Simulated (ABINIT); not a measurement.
# Electron bands of BN

BN, hexagonal, space group P6₃mc (No. 186), with a = 2.536 Å and c = 4.199 Å. The plot shows bands calculated in ABINIT with the PBEsol functional (a plane-wave cutoff of 980 eV). Dots are the computed points. Zero is the top of the valence band.

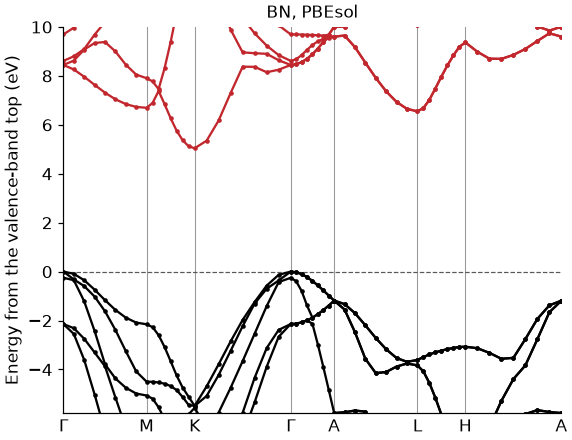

On the lines shown, the highest filled state is at Γ, the lowest empty one at K. That makes an indirect gap of 5.04 eV. Vertical transitions start at 8.32 eV, between Γ and M (about 25 % of the way from Γ). Gaps from PBEsol tend to fall short of measured ones, often by a third or more.

Measured cost of this study's runs, whether or not they are used above (ABINIT, PBEsol, BN, 4 atoms, cutoff 36 Ha), all on 4 MPI ranks of Arm Neoverse V2, shared host:

| run | k-mesh | wall time |
| --- | --- | --- |
| SCF | 9×9×6 | 8 s |
| bands | – | 8.6 s |

Each time is that of one step. Some steps read the files of earlier runs, which need not all be listed here.
